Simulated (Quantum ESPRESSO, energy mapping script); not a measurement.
## VCl2O monolayer: J from the energies of magnetic orders

Aim: the exchange couplings of VCl2O monolayer from the energies of a few collinear orders, and the ordering temperature that they give.

Method: LDA with U = 4 eV on V d, ortho-atomic projectors; plane waves, U on orthogonalised atomic orbitals unless named otherwise, collinear spin, no spin–orbit coupling, in Quantum ESPRESSO 7.5.

### Step 1. Starting point

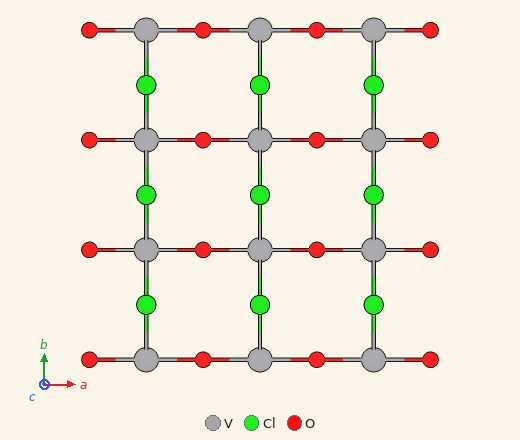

The starting structure, seen from above (vanadium grey, chlorine green, oxygen red). 3×3×1 cells are drawn. Some periodic images of atoms are drawn too.

The cell holds 4 atoms: 1 V, 2 Cl and 1 O. Its edges and angles: a = 3.642 Å, b = 3.518 Å, c = 18.329 Å, α = 90.0°, β = 90.0°, γ = 90.0°. It derives from VCl2O. one layer cut from the bulk crystal, unrelaxed, 15 A of vacuum. Vacuum lies along c.

The cell comes from a database of computed structures, and need not be the one that the compound takes in experiment.

The U corrects the self-interaction that lets semilocal functionals spread d and f electrons too far. Its value here is typed, not computed. These runs use Quantum ESPRESSO.

### Step 2. Parallel start in cell A (8 atoms)

Each cell gets its own parallel run on the same mesh, so that most of the mesh error cancels in the differences.

The potential files are GBRV's for LDA; pw.x takes the functional from them.

Input file pw.in:

```
&control
  calculation = 'scf'
  prefix = 'pw'
  outdir = './tmp/'
  pseudo_dir = './pseudo/'
  verbosity = 'low'
/
&system
  ibrav = 0
  nat = 8
  ntyp = 3
  ecutwfc = 45
  ecutrho = 360
  nbnd = 48
  occupations = 'smearing'
  smearing = 'fd'
  degauss = 0.00367493
  nspin = 2
  starting_magnetization(1) = 0.1538
/
&electrons
  conv_thr = 2.0e-08
  electron_maxstep = 120
  mixing_beta = 0.3
  mixing_mode = 'plain'
/
ATOMIC_SPECIES
  V 50.9415 V.upf
  Cl 35.4500 Cl.upf
  O 15.9990 O.upf
CELL_PARAMETERS angstrom
  3.64216000 3.51788800 0.00000000
  0.00000000 7.03577600 0.00000000
  0.00000000 0.00000000 18.32939500
ATOMIC_POSITIONS crystal
  V 0.50000000 0.75000000 0.50000000
  V 0.50000000 0.25000000 0.50000000
  Cl 0.50000000 0.00000000 0.40917900
  Cl 0.50000000 0.50000000 0.40917900
  Cl 0.50000000 0.00000000 0.59082100
  Cl 0.50000000 0.50000000 0.59082100
  O 0.00000000 0.00000000 0.50000000
  O 0.00000000 0.50000000 0.50000000
K_POINTS automatic
  7 7 1 0 0 0
HUBBARD {ortho-atomic}
U V-3d 4
```

Command:

```
OMP_NUM_THREADS=1 mpirun -n 4 pw.x -nk 4 -in pw.in > pw.out
```

What it wrote:

```text
Program PWSCF v.7.5 starts
[...]
unit-cell volume          =    3169.6825 (a.u.)^3
     number of atoms/cell      =            8
[...]
number of electrons       =        66.00
     number of Kohn-Sham states=           48
     kinetic-energy cutoff     =      45.0000  Ry
     charge density cutoff     =     360.0000  Ry
     scf convergence threshold =      2.0E-08
[...]
Exchange-correlation= SLA  PZ   NOGX NOGC
[...]
Hubbard projectors: ortho-atomic
     Hubbard parameters of DFT+U (Dudarev formulation) in eV:
[...]
atomic species   magnetization
[...]
8 Sym. Ops., with inversion, found
[...]
number of k points=    16  Fermi-Dirac smearing, width (Ry)=  0.0037
[...]
Number of occupied Hubbard levels =    6.0000
     Atomic wfc used for Hubbard projectors are orthogonalized
[...]
iteration #  1     ecut=    45.00 Ry     beta= 0.30
[...]
Number of occupied Hubbard levels =    4.8997
[...]
total energy              =    -487.34421447 Ry
     estimated scf accuracy    <       2.19438936 Ry
     total magnetization       =     2.00 Bohr mag/cell
     absolute magnetization    =     3.44 Bohr mag/cell
     iteration #  2     ecut=    45.00 Ry     beta= 0.30
[...]
total energy              =    -487.66937797 Ry
     estimated scf accuracy    <       1.62000601 Ry
     total magnetization       =     2.17 Bohr mag/cell
     absolute magnetization    =     5.29 Bohr mag/cell
     iteration #  3     ecut=    45.00 Ry     beta= 0.30
[...]
total energy              =    -487.92692953 Ry
     estimated scf accuracy    <       0.27930883 Ry
     total magnetization       =     2.00 Bohr mag/cell
     absolute magnetization    =     3.52 Bohr mag/cell
     iteration #  4     ecut=    45.00 Ry     beta= 0.30
[...]
total energy              =    -487.95976229 Ry
     estimated scf accuracy    <       0.10120124 Ry
     total magnetization       =     2.00 Bohr mag/cell
     absolute magnetization    =     3.74 Bohr mag/cell
     iteration #  5     ecut=    45.00 Ry     beta= 0.30
[...]
total energy              =    -487.96572503 Ry
     estimated scf accuracy    <       0.05246488 Ry
     total magnetization       =     2.00 Bohr mag/cell
     absolute magnetization    =     3.86 Bohr mag/cell
     iteration #  6     ecut=    45.00 Ry     beta= 0.30
[...]
total energy              =    -487.97601569 Ry
     estimated scf accuracy    <       0.00887705 Ry
     total magnetization       =     2.00 Bohr mag/cell
     absolute magnetization    =     3.52 Bohr mag/cell
     iteration #  7     ecut=    45.00 Ry     beta= 0.30
[...]
total energy              =    -487.97676690 Ry
     estimated scf accuracy    <       0.00127542 Ry
     total magnetization       =     2.00 Bohr mag/cell
     absolute magnetization    =     3.43 Bohr mag/cell
     iteration #  8     ecut=    45.00 Ry     beta= 0.30
[...]
total energy              =    -487.97691642 Ry
     estimated scf accuracy    <       0.00089252 Ry
     total magnetization       =     2.00 Bohr mag/cell
     absolute magnetization    =     3.42 Bohr mag/cell
     iteration #  9     ecut=    45.00 Ry     beta= 0.30
[...]
total energy              =    -487.97733983 Ry
     estimated scf accuracy    <       0.00013437 Ry
     total magnetization       =     2.00 Bohr mag/cell
     absolute magnetization    =     3.28 Bohr mag/cell
     iteration # 10     ecut=    45.00 Ry     beta= 0.30
[...]
total energy              =    -487.97737826 Ry
     estimated scf accuracy    <       0.00011909 Ry
     total magnetization       =     2.00 Bohr mag/cell
     absolute magnetization    =     3.25 Bohr mag/cell
     iteration # 11     ecut=    45.00 Ry     beta= 0.30
[...]
total energy              =    -487.97740651 Ry
     estimated scf accuracy    <       0.00003758 Ry
     total magnetization       =     2.00 Bohr mag/cell
     absolute magnetization    =     3.22 Bohr mag/cell
     iteration # 12     ecut=    45.00 Ry     beta= 0.30
[...]
total energy              =    -487.97746092 Ry
     estimated scf accuracy    <       0.00001123 Ry
     total magnetization       =     2.00 Bohr mag/cell
     absolute magnetization    =     3.15 Bohr mag/cell
     iteration # 13     ecut=    45.00 Ry     beta= 0.30
[...]
total energy              =    -487.97746348 Ry
     estimated scf accuracy    <       0.00000365 Ry
     total magnetization       =     2.00 Bohr mag/cell
     absolute magnetization    =     3.14 Bohr mag/cell
     iteration # 14     ecut=    45.00 Ry     beta= 0.30
[...]
total energy              =    -487.97746412 Ry
     estimated scf accuracy    <       0.00000077 Ry
[...]
SPIN  1
     eigenvalues:
       0.287  0.295  0.336  0.379  0.993
     eigenvectors (columns):
      -0.000 -0.000  0.000 -0.491 -0.871
      -1.000  0.000 -0.000  0.000 -0.000
      -0.000 -0.000  1.000  0.000 -0.000
       0.000  0.000 -0.000  0.871 -0.491
       0.000  1.000  0.000 -0.000  0.000
     occupation matrix ns (before diag.):
       0.845 -0.000 -0.000  0.263  0.000
      -0.000  0.287 -0.000  0.000  0.000
      -0.000 -0.000  0.336  0.000  0.000
       0.263  0.000  0.000  0.527 -0.000
[...]
SPIN  2
     eigenvalues:
[...]
eigenvectors (columns):
[...]
occupation matrix ns (before diag.):
[...]
------------------------ ATOM    2 ------------------------
     Tr[ns(  2)] (up, down, total) =   2.29064  1.00464  3.29528
     Atomic magnetic moment for atom   2 =   1.28600
     SPIN  1
     eigenvalues:
[...]
eigenvectors (columns):
[...]
occupation matrix ns (before diag.):
[...]
SPIN  2
     eigenvalues:
[...]
eigenvectors (columns):
[...]
occupation matrix ns (before diag.):
       0.115 -0.000 -0.000 -0.111  0.000
      -0.000  0.185 -0.000  0.000  0.000
      -0.000 -0.000  0.256  0.000  0.000
      -0.111  0.000  0.000  0.259 -0.000
       0.000  0.000  0.000 -0.000  0.189
     Number of occupied Hubbard levels =    6.5906
 ------ SPIN UP ------------
          k = 0.0000 0.0000 0.0000 ( 16193 PWs)   bands (ev):
   -68.8001 -68.7980 -43.1604 -43.1157 -42.8198 -42.8075 -42.7993 -42.7920
   -20.8622 -19.7427 -17.7922 -17.5028 -17.3181 -17.2137  -9.6481  -8.2771
    -8.1544  -7.9416  -6.9392  -6.7102  -6.6002  -6.4978  -6.3566  -6.0581
    -6.0486  -6.0044  -5.5462  -5.4765  -5.3377  -5.0670  -4.8524  -4.5392
    -4.3246  -4.2414  -3.1352  -2.4673  -1.2639  -1.1132  -1.0196  -0.9474
    -0.8310   0.7597   2.6598   3.0897   3.5115   4.1153   4.4390   4.8337
          k =-0.0993 0.1028 0.0000 ( 16142 PWs)   bands (ev):
   -68.7999 -68.7981 -43.1582 -43.1179 -42.8184 -42.8071 -42.7997 -42.7934
   -20.8113 -19.8026 -17.7744 -17.4871 -17.3507 -17.2265  -9.5013  -8.2299
    -8.0592  -7.8702  -7.0867  -6.6845  -6.6812  -6.6390  -6.5283  -6.1900
    -6.1271  -5.9558  -5.5018  -5.4138  -5.2336  -5.2175  -4.5583  -4.5453
[...]
k =-0.1986 0.2056 0.0000 ( 16135 PWs)   bands (ev):
[...]
k =-0.2979 0.3084 0.0000 ( 16160 PWs)   bands (ev):
[...]
k = 0.1986 0.0000 0.0000 ( 16173 PWs)   bands (ev):
[...]
k = 0.0000 0.2056 0.0000 ( 16162 PWs)   bands (ev):
[...]
k =-0.0993 0.3084 0.0000 ( 16148 PWs)   bands (ev):
[...]
k = 0.4965-0.3084 0.0000 ( 16167 PWs)   bands (ev):
[...]
k = 0.3972-0.2056 0.0000 ( 16163 PWs)   bands (ev):
[...]
k = 0.2979-0.1028 0.0000 ( 16170 PWs)   bands (ev):
[...]
k = 0.3972 0.0000 0.0000 ( 16125 PWs)   bands (ev):
[...]
k = 0.6951-0.3084 0.0000 ( 16150 PWs)   bands (ev):
[...]
k = 0.5958-0.2056 0.0000 ( 16155 PWs)   bands (ev):
[...]
k = 0.4965-0.1028 0.0000 ( 16153 PWs)   bands (ev):
[...]
k = 0.5958 0.0000 0.0000 ( 16170 PWs)   bands (ev):
[...]
k = 0.6951-0.1028 0.0000 ( 16156 PWs)   bands (ev):
[...]
------ SPIN DOWN ----------
          k = 0.0000 0.0000 0.0000 ( 16193 PWs)   bands (ev):
[...]
k =-0.0993 0.1028 0.0000 ( 16142 PWs)   bands (ev):
[...]
k =-0.1986 0.2056 0.0000 ( 16135 PWs)   bands (ev):
[...]
k =-0.2979 0.3084 0.0000 ( 16160 PWs)   bands (ev):
[...]
k = 0.1986 0.0000 0.0000 ( 16173 PWs)   bands (ev):
[...]
k = 0.0000 0.2056 0.0000 ( 16162 PWs)   bands (ev):
[...]
k =-0.0993 0.3084 0.0000 ( 16148 PWs)   bands (ev):
[...]
k = 0.4965-0.3084 0.0000 ( 16167 PWs)   bands (ev):
[...]
k = 0.3972-0.2056 0.0000 ( 16163 PWs)   bands (ev):
[...]
k = 0.2979-0.1028 0.0000 ( 16170 PWs)   bands (ev):
[...]
k = 0.3972 0.0000 0.0000 ( 16125 PWs)   bands (ev):
[...]
k = 0.6951-0.3084 0.0000 ( 16150 PWs)   bands (ev):
[...]
k = 0.5958-0.2056 0.0000 ( 16155 PWs)   bands (ev):
[...]
k = 0.4965-0.1028 0.0000 ( 16153 PWs)   bands (ev):
[...]
k = 0.5958 0.0000 0.0000 ( 16170 PWs)   bands (ev):
[...]
k = 0.6951-0.1028 0.0000 ( 16156 PWs)   bands (ev):
[...]
-20.8932 -20.0536 -17.7519 -17.5488 -17.3854 -17.3449  -9.4590  -7.6865
    -7.6282  -7.5113  -7.3271  -7.0962  -6.7077  -6.2311  -6.2171  -5.9708
    -5.8921  -5.3288  -5.1926  -4.9836  -4.9269  -4.7856  -4.6683  -4.3724
    -1.9858  -1.5753  -0.9054  -0.6990  -0.2709  -0.1856   0.0434   0.0473
     0.0867   1.5126   4.3754   4.5821   4.9090   5.1148   5.2966   5.4564
     the Fermi energy is    -3.6295 ev
!    total energy              =    -487.97746490 Ry
     estimated scf accuracy    <          9.8E-09 Ry
     smearing contrib. (-TS)   =      -0.00000061 Ry
     internal energy E=F+TS    =    -487.97746429 Ry
     The total energy is F=E-TS. E is the sum of the following terms:
     one-electron contribution =   -2309.95329226 Ry
     hartree contribution      =    1156.59416669 Ry
     xc contribution           =     -90.11600227 Ry
     ewald contribution        =     755.01493484 Ry
     Hubbard energy            =       0.48272871 Ry
     total magnetization       =     2.00 Bohr mag/cell
     absolute magnetization    =     3.13 Bohr mag/cell
     convergence has been achieved in  17 iterations
=------------------------------------------------------------------------------=
   JOB DONE.
=------------------------------------------------------------------------------=
```

Wall time 3.7 min (4 MPI ranks of Arm Neoverse V2, shared host); peak memory 2.8 GiB; 15 min of CPU time.

Spin moment in the sphere by atom:

```
atom  spin moment in the sphere (μB)
  V1                           0.899
  V2                           0.899
 Cl3                          -0.044
 Cl4                          -0.044
 Cl5                          -0.044
 Cl6                          -0.044
  O7                          -0.150
  O8                          -0.150
```

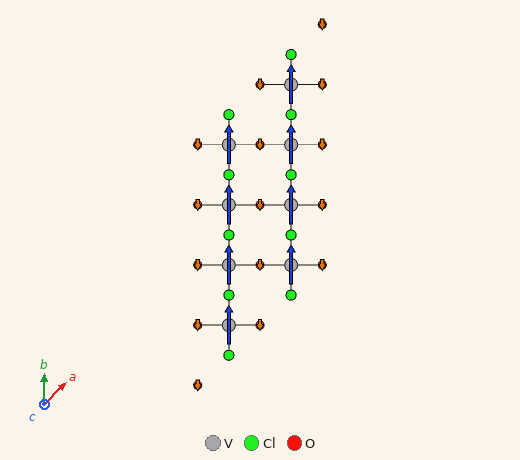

Spin moment in the sphere as arrows, the longest 0.899 μB. Up and down stand for the sign. Arrows give size and sign along the axis of quantisation, drawn up and down the page. Each arrow also spans its atom, so small moments look longer than they are. The two directions have two colours. Bonds to atoms that aren't drawn are left out. 2×2×1 cells are drawn. Some periodic images of atoms are drawn too.

The run ends ferromagnetic.

### Step 3. Order 2: compensated +−, cell A of 8 atoms

This order reverses 2 of the 2 neighbours at 3.52 Å and 2 of the 2 neighbours at 3.64 Å, counted for an average magnetic atom.

pw.in: that of step 2 with these lines changed.

```diff
@@ -10,6 +10,6 @@
   nat = 8
-  ntyp = 3
+  ntyp = 4
   ecutwfc = 45
   ecutrho = 360
-  nbnd = 48
+  nbnd = 46
   occupations = 'smearing'
@@ -19,2 +19,3 @@
   starting_magnetization(1) = 0.1538
+  starting_magnetization(2) = -0.1538
 /
@@ -27,3 +28,4 @@
 ATOMIC_SPECIES
-  V 50.9415 V.upf
+  V1 50.9415 V.upf
+  V2 50.9415 V.upf
   Cl 35.4500 Cl.upf
@@ -35,4 +37,4 @@
 ATOMIC_POSITIONS crystal
-  V 0.50000000 0.75000000 0.50000000
-  V 0.50000000 0.25000000 0.50000000
+  V1 0.50000000 0.75000000 0.50000000
+  V2 0.50000000 0.25000000 0.50000000
   Cl 0.50000000 0.00000000 0.40917900
@@ -46,2 +48,3 @@
 HUBBARD {ortho-atomic}
-U V-3d 4
+U V1-3d 4
+U V2-3d 4
```

What it wrote:

```text
[banner, memory and clock lines left out]
Program PWSCF v.7.5 starts
[...]
unit-cell volume          =    3169.6825 (a.u.)^3
     number of atoms/cell      =            8
[...]
number of electrons       =        66.00
     number of Kohn-Sham states=           46
     kinetic-energy cutoff     =      45.0000  Ry
     charge density cutoff     =     360.0000  Ry
     scf convergence threshold =      2.0E-08
[...]
Exchange-correlation= SLA  PZ   NOGX NOGC
[...]
Hubbard projectors: ortho-atomic
     Hubbard parameters of DFT+U (Dudarev formulation) in eV:
[...]
atomic species   magnetization
[...]
8 Sym. Ops., with inversion, found ( 4 have fractional translation)
[...]
number of k points=    16  Fermi-Dirac smearing, width (Ry)=  0.0037
[...]
Number of occupied Hubbard levels =    6.0000
     Atomic wfc used for Hubbard projectors are orthogonalized
[...]
iteration #  1     ecut=    45.00 Ry     beta= 0.30
[...]
Number of occupied Hubbard levels =    4.9256
[...]
total energy              =    -487.45994332 Ry
     estimated scf accuracy    <       2.12436059 Ry
     total magnetization       =     0.00 Bohr mag/cell
     absolute magnetization    =     3.10 Bohr mag/cell
     iteration #  2     ecut=    45.00 Ry     beta= 0.30
[...]
total energy              =    -487.82974402 Ry
     estimated scf accuracy    <       0.77271364 Ry
     total magnetization       =     0.00 Bohr mag/cell
     absolute magnetization    =     3.54 Bohr mag/cell
     iteration #  3     ecut=    45.00 Ry     beta= 0.30
[...]
total energy              =    -487.94690660 Ry
     estimated scf accuracy    <       0.16064805 Ry
     total magnetization       =    -0.00 Bohr mag/cell
     absolute magnetization    =     2.89 Bohr mag/cell
[...]
total energy              =    -487.97636912 Ry
[...]
iteration # 16     ecut=    45.00 Ry     beta= 0.30
[...]
total energy              =    -487.97636913 Ry
     estimated scf accuracy    <       0.00000004 Ry
     total magnetization       =    -0.00 Bohr mag/cell
     absolute magnetization    =     2.63 Bohr mag/cell
     iteration # 17     ecut=    45.00 Ry     beta= 0.30
[...]
Magnetic moment per site  (integrated on atomic sphere of radius R)
     atom   1 (R=0.148)  charge=  9.1793  magn=  0.8514
     atom   2 (R=0.148)  charge=  9.1793  magn= -0.8514
[...]
eigenvectors (columns):
[...]
occupation matrix ns (before diag.):
[...]
SPIN  2
     eigenvalues:
[...]
eigenvectors (columns):
[...]
occupation matrix ns (before diag.):
[...]
0.263  0.000  0.000  0.514 -0.000
       0.000  0.000  0.000 -0.000  0.281
     Number of occupied Hubbard levels =    6.5851
 ------ SPIN UP ------------
          k = 0.0000 0.0000 0.0000 ( 16193 PWs)   bands (ev):
   -68.8163 -67.6713 -43.1500 -42.8348 -42.8148 -42.5201 -41.4941 -41.4475
   -20.9593 -19.8687 -17.8046 -17.5208 -17.3361 -17.2245  -9.5852  -8.1028
    -8.0183  -7.5579  -6.8821  -6.6933  -6.5578  -6.4873  -6.3434  -6.1032
[...]
-0.2154   1.0927   2.6851   3.0920   3.5217   4.4593
          k =-0.0993 0.1028 0.0000 ( 16142 PWs)   bands (ev):
[...]
-0.2763   1.0727   2.8524   3.2320   3.6735   4.3280
          k =-0.1986 0.2056 0.0000 ( 16135 PWs)   bands (ev):
[...]
-0.1652   1.0039   3.2685   3.6123   4.0988   4.7280
          k =-0.2979 0.3084 0.0000 ( 16160 PWs)   bands (ev):
[...]
k = 0.1986 0.0000 0.0000 ( 16173 PWs)   bands (ev):
[...]
k = 0.0000 0.2056 0.0000 ( 16162 PWs)   bands (ev):
[...]
k = 0.4965-0.3084 0.0000 ( 16167 PWs)   bands (ev):
[...]
k = 0.3972-0.2056 0.0000 ( 16163 PWs)   bands (ev):
[...]
k = 0.2979-0.1028 0.0000 ( 16170 PWs)   bands (ev):
[...]
------ SPIN DOWN ----------
[...]
k =-0.2979 0.3084 0.0000 ( 16160 PWs)   bands (ev):
[...]
k =-0.0993 0.3084 0.0000 ( 16148 PWs)   bands (ev):
[...]
k = 0.3972 0.0000 0.0000 ( 16125 PWs)   bands (ev):
[...]
k = 0.4965-0.1028 0.0000 ( 16153 PWs)   bands (ev):
[...]
k = 0.5958 0.0000 0.0000 ( 16170 PWs)   bands (ev):
[...]
-0.2282   1.1064   4.3108   4.5901   4.8254   5.2447
          k = 0.6951-0.1028 0.0000 ( 16156 PWs)   bands (ev):
[...]
-5.8948  -5.6081  -5.1918  -5.1152  -5.0186  -4.8165  -4.6881  -4.6581
    -4.3585  -2.6964  -2.2072  -1.1585  -1.1547  -0.4289  -0.3471  -0.3028
    -0.2895   1.2117   4.3638   4.5452   4.9024   5.0197
     the Fermi energy is    -3.4247 ev
!    total energy              =    -487.97636912 Ry
     estimated scf accuracy    <          9.6E-09 Ry
     smearing contrib. (-TS)   =      -0.00000001 Ry
     internal energy E=F+TS    =    -487.97636911 Ry
     The total energy is F=E-TS. E is the sum of the following terms:
     one-electron contribution =   -2309.88208573 Ry
     hartree contribution      =    1156.51030376 Ry
     xc contribution           =     -90.10376931 Ry
     ewald contribution        =     755.01493484 Ry
     Hubbard energy            =       0.48424733 Ry
     total magnetization       =     0.00 Bohr mag/cell
     absolute magnetization    =     2.62 Bohr mag/cell
     convergence has been achieved in  17 iterations
```

Wall time 3.7 min (4 MPI ranks); peak memory 2.8 GiB; 15 min of CPU time.

Spin moment in the sphere by atom:

```
atom  spin moment in the sphere (μB)
  V1                           0.851
  V2                          -0.851
 Cl3                           0.000
 Cl4                           0.000
 Cl5                           0.000
 Cl6                           0.000
  O7                           0.000
  O8                           0.000
```

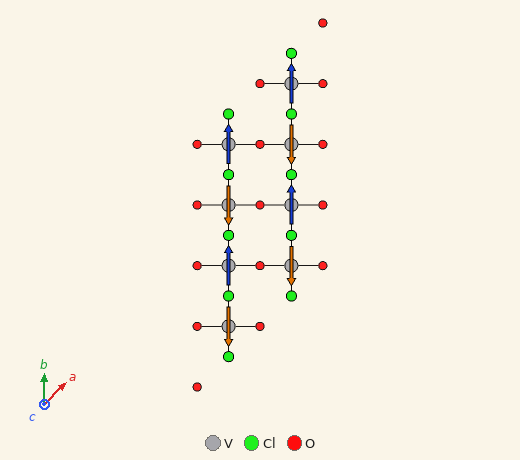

Spin moment in the sphere as arrows, the longest 0.851 μB. Up and down stand for the sign. Arrows give size and sign along the axis of quantisation, drawn up and down the page. The two directions have two colours. Bonds to atoms that aren't drawn are left out. 2×2×1 cells are drawn. Some periodic images of atoms are drawn too.

The run ends antiferromagnetic, 7.45 meV a magnetic atom above the parallel order of its cell, a difference that unlike orbital or electronic states can set, not exchange alone.

[end of part 1 of 2]

[Logs and program files are shortened in this print: banners, set-up blocks, solver, clock and traceback lines can be left out without a mark of their own.]

[Logs are printed without paths, hosts, clocks, repeated set-up lines and the standing remarks that a program may print on its own settings, such as how far it seeks lower states.]

[Hosts, paths, dates, database ids (printed as entryN), source tags and the programs' standing remarks are cut or masked in the printed files.]

[Where a cell is said to come from a database of computed structures, the database is the Materials Project.]
